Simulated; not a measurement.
# λ, α²F and ρ(T) of Bi2Pd (I4/mmm)

Wanted: the electron–phonon coupling λ, α²F(ω) and the phonon-limited resistivity of Bi2Pd (I4/mmm), on meshes from cheap to dear.

Program: an electronic-structure code. Level of theory: DFT PBEsol, scalar-relativistic, plane waves, PAW; PAW set soft_1. Results are calculated unless marked as measured.

**What experiment says.**

“Low-temperature thermal expansion of the topological material candidates beta-PtBi2 and beta-Bi2Pd” (2022, arxiv:2204.02327) reports for Bi2Pd, by relaxation calorimetry, low-temperature polynomial fit (quenched self-flux single crystal): Sommerfeld coefficient γ (normal state in 6 kOe, per mole formula unit) 7.37 mJ/(mol K²).

### Step 1. The structure

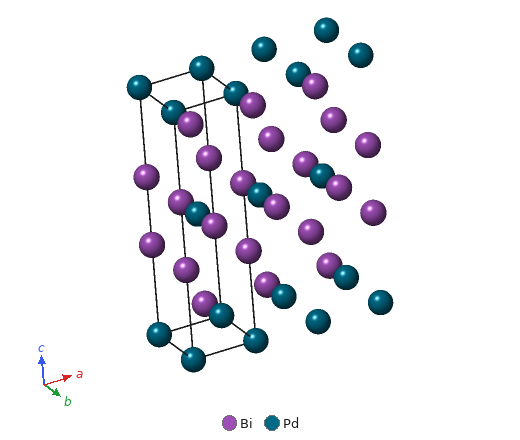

The cell as given, from a free direction (bismuth purple, palladium blue). 3×1×1 cells are drawn. This picture shows the conventional cell, with its axes. Some periodic images of atoms are drawn too.

### Step 2. Relaxing cell and atoms

The structure is brought to rest under this functional.

Input file input.yaml:

```yaml
crystal:
  lattice:
    - [-1.681, 1.681, 6.4915]
    - [1.681, -1.681, 6.4915]
    - [1.681, 1.681, -6.4915]
  atoms:
    - { symbol: Bi, position: [0.363, 0.363, 0.0] }
    - { symbol: Bi, position: [0.637, 0.637, 0.0] }
    - { symbol: Pd, position: [0.0, 0.0, 0.0] }
kpoints:
  mp_grid: { grid: [12, 12, 12] }
hamiltonian:
  xc: pbesol
  pseudopotentials: { kind: paw, paw: { folder: soft_1 }, xc_functional: pbe }
scf:
  occupations: { method: gaussian, width: 0.1 }
output:
  forces: true
  stress: true
  eigenvalues: true
relax:
  adjacent_minimum: "off"
  f_tol: 0.005
  max_steps: 80
  cell: { stress_tol: 0.05 }
```

On the command line:

```
$ dft run input.yaml --threads 16 --pin off --max-ram 92160MiB --backend cuda --events-out ev --progress --plain --runs-dir out --max-vram 78GiB
```

Numbers of over 12 decimals in the logs are rounded to 6 here.

What it wrote:

```text
basis.fft_grid_basis auto: the FFT boxes are laid along the combinations [[1, 0, 1], [0, 1, 1], [0, 0, 1]] of the cell's own vectors, 3.362, 3.362 and 6.913 Å long. The dense box has 24×24×48 points. Along the cell's own vectors, as sized, it would have 48×48×48, 4.00 times as many. Of the 16 symmetry operations that the crystal satisfies within crystal.symmetry.tolerance (time reversal apart; of a slab, those that k [...]
Engine: dft, aarch64-unknown-linux-gnu
Pseudopotentials: kind: paw
Pseudopotential: Bi, paw, valence charge 15, recommended cutoff 420 eV (normal), soft_1/Bi.paw
Pseudopotential: Pd, paw, valence charge 18, recommended cutoff 420 eV (normal), soft_1/Pd.paw
Functional definition: PBEsol
  exchange = pbesol_x
  correlation = pbesol_c
[...]
Crystal: 3 atoms, lattice volume = 73.374 Å³
Basis set: ecut = 420 eV, 1425 PW (Γ), FFT grids on a1+a3, a2+a3, a3, exchange–correlation on 48×48×96 points (8 copies of the dense FFT grid, shifted against one another)
Bands: 29, of which v1, the nominal top of the filled ones, is band 24 counted from 1 (23 counted from 0)
Symmetry: 16 space group operations
Space group: I4/mmm (ITA 139), of the structure as read, at distance tolerance 4.2e-5 Å
k-points: 163 of 1728
Non-local potential: Bi, projectors of the file, l = 0: 2, l = 1: 2, l = 2: 2, l = 3: 1
Non-local potential: Pd, projectors of the file, l = 0: 2, l = 1: 2, l = 2: 2, l = 3: 1
PAW form: soft (Blöchl's): semilocal exchange-correlation on the pseudo side does not see the compensation charge
PAW frozen core: Bi, regenerated for the run's functional, and the local potential with it (the file was generated under x = pbe(κ = 0.804, μ = 0.219515), c = pbe(β = 0.066725))
PAW frozen core: Pd, regenerated for the run's functional, and the local potential with it (the file was generated under x = pbe(κ = 0.804, μ = 0.219515), c = pbe(β = 0.066725))
PAW one-centre angular grid: Bi, 590 points (default); XC on 64 Gauss nodes
PAW one-centre angular grid: Pd, 590 points (default); XC on 64 Gauss nodes
Initial density: superposition of atomic densities (chi_scale 0.1, normalization cell, long waves kept (reshape's long-wave potential 0.04 eV rms))
Initial wavefunctions: pseudopotential atomic-orbital guess
[...]
Functional: x = pbesol(κ = 0.804, μ = 0.123457), c = pbesol(β = 0.046)
SCF iter   1: F=—  HF=-31400.743856 eV  |F-HF|=—  |Δ(HF+E_count)|=         —  Δρ=1.80e-1  dr2=4.64e1  ethr=3.10e-3  ⟨swp⟩=6.1  Hψ=19042  notcnv=0
preconditioner: auto → Kerker (q_TF=auto, 2.542 Å⁻¹)  [metal: Δε(μ)=0.004 eV  Ē_g=17.327 eV  σ=0.100 eV  W_gap=0.02  n_scr=20 (ndim 8)  ℏωp=27.4 eV  f_vac=0.000  D(μ)=3.62/eV (n_scr^D=34)]
SCF iter   2: F=—  HF=-31397.731176 eV  |F-HF|=—  |Δ(HF+E_count)|=    3.01e0  Δρ=8.74e-2  dr2=1.24e1  ethr=3.10e-3  ⟨swp⟩=2.2  Hψ=10622  notcnv=0
[...]
SCF iter   9: F=-31396.341579 eV  HF=-31396.341579 eV  |F-HF|=1.76e-8  |Δ(HF+E_count)|=   7.83e-7  Δρ=1.15e-5  dr2=7.52e-8  ethr=2.08e-10  ⟨swp⟩=4.8  Hψ=29816  notcnv=0
SCF 1 converged in 9 iterations: F = -31396.341579 eV  dr2 = 7.52e-8
  greatest PAW one-centre occupation: 0.999 electrons in one spin orbital (limit 2), on the Pd atom at site 2 (counted from 0), in its partial waves of l = 0
relax step   1: F+E_penalty+E_count = -31396.34157856 eV  Δ(F+E_penalty+E_count) = +0.000e0 eV  max|allowed force component| = 1.092e-1 eV/Å  Δτ_max = 0.0000 Å  P = -1.244 GPa  Ω = 73.374 Å³  (9 SCF iters, dr2 threshold 1.00e-7 eV, accepted)
[...]
Crystal: 3 atoms, lattice volume = 71.296 Å³
Basis set: ecut = 420 eV, 1409 PW (Γ), FFT grids on a1+a3, a2+a3, a3, exchange–correlation on 48×48×96 points (8 copies of the dense FFT grid, shifted against one another)
[...]
iter 1 solved again at ethr=5.68e-5 eV; its pass at ethr=3.10e-3 eV (dr2=2.73e-2 eV) is discarded
[...]
SCF 2 converged in 6 iterations: F = -31396.342398 eV  dr2 = 1.88e-7
relax step   2: F+E_penalty+E_count = -31396.34239773 eV  Δ(F+E_penalty+E_count) = -8.192e-4 eV  max|allowed force component| = 1.067e-1 eV/Å  Δτ_max = 0.0043 Å  P = +1.408 GPa  Ω = 71.296 Å³  energy of the carried Pulay correction = +2.340e-4 eV  (6 SCF iters, dr2 threshold 3.00e-7 eV, accepted)
[...]
SCF 3 converged in 6 iterations: F = -31396.347058 eV  dr2 = 6.06e-8
relax step   3: F+E_penalty+E_count = -31396.34705794 eV  Δ(F+E_penalty+E_count) = -4.660e-3 eV  max|allowed force component| = 1.114e-3 eV/Å  Δτ_max = 0.0025 Å  P = +0.004 GPa  Ω = 72.321 Å³  energy of the carried Pulay correction = +1.177e-4 eV  (6 SCF iters, dr2 threshold 3.00e-7 eV, accepted)
[...]
relax step   4: F+E_penalty+E_count = -31396.34718481 eV  Δ(F+E_penalty+E_count) = -1.269e-4 eV  max|allowed force component| = 2.285e-3 eV/Å  Δτ_max = 0.0009 Å  P = -0.001 GPa  Ω = 72.293 Å³  energy of the carried Pulay correction = +1.208e-4 eV  (5 SCF iters, dr2 threshold 4.49e-8 eV, accepted)
[...]
relax step   5: F+E_penalty+E_count = -31396.34722742 eV  Δ(F+E_penalty+E_count) = -4.262e-5 eV  max|allowed force component| = 1.001e-3 eV/Å  Δτ_max = 0.0000 Å  P = +0.002 GPa  Ω = 72.281 Å³  energy of the carried Pulay correction = +1.223e-4 eV  (5 SCF iters, dr2 threshold 1.27e-8 eV, accepted)
[...]
SCF iter   3: F=—  HF=-31396.347095 eV  |F-HF|=—  |Δ(HF+E_count)|=   1.42e-8  Δρ=3.46e-6  dr2=3.68e-9  ethr=4.02e-11  ⟨swp⟩=2.3  Hψ=6091  notcnv=0
SCF iter   4: F=—  HF=-31396.347095 eV  |F-HF|=—  |Δ(HF+E_count)|=   1.07e-9  Δρ=5.49e-7  dr2=4.19e-10  ethr=7.66e-12  ⟨swp⟩=2.0  Hψ=8439  notcnv=0
SCF iter   5: F=—  HF=-31396.347095 eV  |F-HF|=—  |Δ(HF+E_count)|=  6.18e-11  Δρ=1.94e-7  dr2=1.02e-10  ethr=1.00e-12  ⟨swp⟩=1.5  Hψ=4902  notcnv=0
SCF iter   6: F=-31396.347095 eV  HF=-31396.347095 eV  |F-HF|=1.09e-11  |Δ(HF+E_count)|=  1.46e-11  Δρ=8.60e-8  dr2=1.33e-11  ethr=1.00e-12  ⟨swp⟩=5.4  Hψ=21211  notcnv=0
SCF 6 converged in 6 iterations: F = -31396.347095 eV  dr2 = 1.33e-11
relax step   6: F+E_penalty+E_count = -31396.34709536 eV  Δ(F+E_penalty+E_count) = +1.321e-4 eV  max|allowed force component| = 1.041e-3 eV/Å  Δτ_max = 0.0000 Å  P = +0.003 GPa  Ω = 72.281 Å³  stress off target by 3.85e-3 GPa  SCF on the basis re-selected at this cell (its energy is not comparable with the rows above)  (6 SCF iters)
basis re-selected at this cell: Δ(F+E_penalty+E_count) = +1.321e-4 eV, ΔP = +0.001 GPa vs the last step (what re-selecting the basis moved, of the pressure what is left beyond the Pulay correction that the steps carried, after the strain that the cell walked since its last selection, with what the two solves' SCF thresholds leave and, on support functions, any second-order correction that the steps lacked; it is no m [...]
SCF converged after 6 iterations
Free energy (F): -31396.347095 eV
Harris-Foulkes:  -31396.347095 eV  (|F-HF|=1.09e-11)
Internal energy: -31396.341082 eV  (E = F + TS)
E sigma→0 (E₀):  -31396.344089 eV
Entropy (-TS):   -0.006013 eV (-2.004 meV/atom)
Fermi energy:    14.536876 eV
--- Per-component energies (eV) ---
  E_band       = -331.767682
  E_kinetic    = 959.561258
  E_local      = -5102.577845  (includes V_loc(G=0)·N_el)
  E_nonlocal   = 1194.698695
  E_hartree    = 2036.940391
  E_xc         = -440.159439
  E_vxc        = -438.727915  (∫ρ·V_xc dr)
  E_paw        = -24764.587942  (= ΣΔE_a)
  E_vpaw       = -1018.603510  (= ΣTr[D̂ρ^β])
  E_aug_tail   = 0.000648  (compensation charges beyond the density's cutoff)
  E_ewald      = -5280.698962
  E_core_change = 0.482114  (= ΣΔE_core)
  E_smearing   = -0.006013  (= −TS)
  E_closure    = -0.000000  (closes the sum)
  Σ components = -31396.347095   (vs F -31396.347095, Δ=0.00e0)
--- Forces (eV/Å), atoms counted from 1 ---
  atom   1  Bi     0.00000000     0.00000000    -0.00104134
  atom   2  Bi     0.00000000    -0.00000000     0.00104134
  atom   3  Pd     0.00000000    -0.00000000    -0.00000000
  max |Σ_I F_I| component: 9.09e-28 eV/Å
--- Stress (GPa, compression-positive) ---
        0.003848       0.000000       0.000000
        0.000000       0.003848       0.000000
       -0.000000       0.000000       0.001069
  P = ⅓ Tr σ = 0.0029 GPa (0.029 kbar)
--- Band table (eV; the first three rows and the last of 163) ---
  k-point 0: bands = [... 20 lower, 11.7183, 11.8941, 16.4040, 16.9483, 16.9483, 17.6515, 17.6515, 19.2235, ... 1 higher]
  k-point 1: bands = [... 20 lower, 11.7221, 11.7646, 15.5048, 15.8210, 16.4225, 16.8215, 17.7316, 20.5964, ... 1 higher]
  k-point 2: bands = [... 20 lower, 11.5345, 11.7202, 14.0017, 14.5850, 15.3066, 15.5486, 17.9870, 22.0022, ... 1 higher]
  k-point 162: bands = [... 20 lower, 11.7859, 11.8943, 12.9141, 15.9607, 15.9607, 19.2943, 19.2943, 20.4679, ... 1 higher]
--- Relaxed structure (5 steps of the walk, 5 accepted, 1 SCFs on fresh bases) ---
  F+E_penalty+E_count = -31396.34709536 eV   max|allowed force component| = 1.041e-3 eV/Å   (the final SCF, on the basis selected at the relaxed cell)
  cell:  # Å, volume = 72.2806 Å³
    - [-1.680987, 1.680987, 6.394890]
    - [1.680987, -1.680987, 6.394890]
    - [1.680987, 1.680987, -6.394890]
  atoms:
    - { symbol: Bi, position: [0.363062, 0.363062, 0] }
    - { symbol: Bi, position: [0.636938, 0.636938, 0] }
    - { symbol: Pd, position: [0, 0, 0] }
```

Elapsed: 5.9 s, on 1 × NVIDIA GB200 with 16 threads of Arm Neoverse V2, shared host; peak memory 1.1 GiB.

Relaxation path:

| step | energy less that of the first step (eV) | largest force component (eV/Å) | pressure (GPa) | volume (Å³) |
| --- | --- | --- | --- | --- |
| 1 | 0.0000 | 0.1092 | -1.24 | 73.37 |
| 2 | -0.0008 | 0.1067 | 1.41 | 71.30 |
| 3 | -0.0055 | 0.0011 | 0.00 | 72.32 |
| 4 | -0.0056 | 0.0023 | 0.00 | 72.29 |
| 5 | -0.0056 | 0.0010 | 0.00 | 72.28 |
| 6* | -0.0055 | 0.0010 | 0.00 | 72.28 |

Relaxation steps marked * repeat the geometry before them on a plane-wave basis chosen anew for their cell, so energy and pressure can jump there.

Forces are held to the 16 operations that the run works with; a distortion that breaks them can't arise in this run.

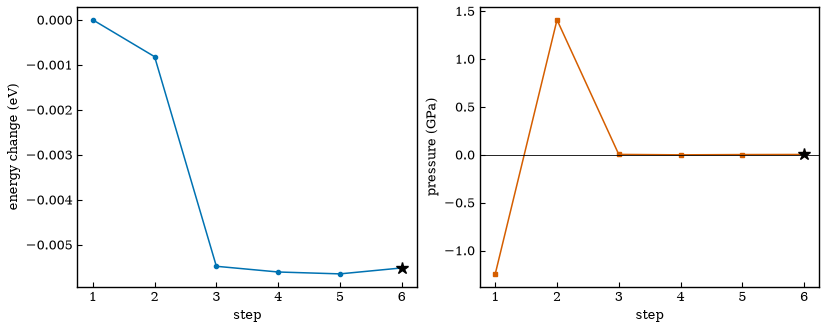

Energy and pressure along the relaxation. Stars mark steps on a basis chosen anew.

| conventional cell, symmetrised | before | after | change |
| --- | --- | --- | --- |
| a (Å) | 3.362 | 3.362 | -0.0 % |
| b (Å) | 3.362 | 3.362 | -0.0 % |
| c (Å) | 12.983 | 12.790 | -1.5 % |
| volume (Å³/atom) | 24.46 | 24.09 | -1.5 % |

The relaxed structure:

```cif
data_structure
_symmetry_space_group_name_H-M 'P 1'
_symmetry_Int_Tables_number 1
_cell_length_a 6.8225
_cell_length_b 6.8225
_cell_length_c 6.8225
_cell_angle_alpha 151.472
_cell_angle_beta 151.472
_cell_angle_gamma 40.785
_cell_volume 72.28
loop_
_atom_site_label
_atom_site_type_symbol
_atom_site_fract_x
_atom_site_fract_y
_atom_site_fract_z
_atom_site_occupancy
Bi1 Bi 0.36306 0.36306 0.00000 1
Bi2 Bi 0.63694 0.63694 0.00000 1
Pd3 Pd 0.00000 0.00000 0.00000 1
```

This step gave:

* pressure: 0.002921 GPa
* volume per atom: 24.09 Å³/atom
* metallic on mesh: yes
* gap on the k-mesh: 0 eV

The largest force is now 0.0010 eV/Å and the largest stress component 0.0038 GPa.

### Step 3. Relaxing tightly for phonons

Phonons are second derivatives about the minimum, so the remaining forces must be small: the thresholds are tightened.

input.yaml, the sections that differ from step 2:

```yaml
crystal:
  lattice:
    - [-1.680986773, 1.680986773, 6.3948898169]
    - [1.680986773, -1.680986773, 6.3948898169]
    - [1.680986773, 1.680986773, -6.3948898169]
  atoms:
    - { symbol: Bi, position: [0.3630624038, 0.3630624038, 0.0] }
    - { symbol: Bi, position: [0.6369375962, 0.6369375962, 0.0] }
    - { symbol: Pd, position: [0.0, 0.0, 0.0] }
scf:
  occupations: { method: methfessel_paxton, width: 0.2 }
relax:
  adjacent_minimum: "off"
  f_tol: 0.001
  max_steps: 60
  cell: { stress_tol: 0.01 }
# kpoints, hamiltonian, output: as in step 2
```

What it wrote:

```text
[the first part of the log is left out]
  E_paw        = -24764.582691  (= ΣΔE_a)
  E_vpaw       = -1018.596510  (= ΣTr[D̂ρ^β])
  E_aug_tail   = 0.000648  (compensation charges beyond the density's cutoff)
  E_ewald      = -5280.698961
  E_core_change = 0.482114  (= ΣΔE_core)
  E_smearing   = 0.000048  (= −TS)
  E_closure    = 0.000000  (closes the sum)
  Σ components = -31396.343989   (vs F -31396.343989, Δ=0.00e0)
--- Forces (eV/Å), atoms counted from 1 ---
  atom   1  Bi     0.00000000     0.00000000     0.00088968
[...]
-0.000000       0.000000      -0.006264
  P = ⅓ Tr σ = 0.0011 GPa (0.011 kbar)
--- Band table (eV; the first three rows and the last of 163) ---
[...]
--- Relaxed structure (1 steps of the walk, 1 accepted, 1 SCFs on fresh bases) ---
[...]
cell:  # Å, volume = 72.2806 Å³
    - [-1.680986773, 1.680986773, 6.3948898169]
    - [1.680986773, -1.680986773, 6.3948898169]
    - [1.680986773, 1.680986773, -6.3948898169]
  atoms:
    - { symbol: Bi, position: [0.363062, 0.363062, 0.0] }
    - { symbol: Bi, position: [0.636938, 0.636938, 0.0] }
    - { symbol: Pd, position: [0.0, 0.0, 0.0] }
```

Wall time 2.7 s (1 × NVIDIA GB200 with 16 threads); peak memory 1.1 GiB; 10 s of CPU time.

Little changed from the start: no atom moved by 0.005 Å and no cell edge by 0.1 %.

This step gave:

```yaml
pressure: 0.001095 GPa
```

The largest force is now 8.9e-4 eV/Å and the largest stress component 0.0063 GPa, small enough for phonons.

(Part 1 of 2 ends here.)

[Logs are printed without paths, hosts, clocks, repeated set-up lines and the standing remarks that a program may print on its own settings, such as how far it seeks lower states.]

[Hosts, paths, dates, database ids (printed as entryN), source tags and the programs' standing remarks are cut or masked in the printed files.]
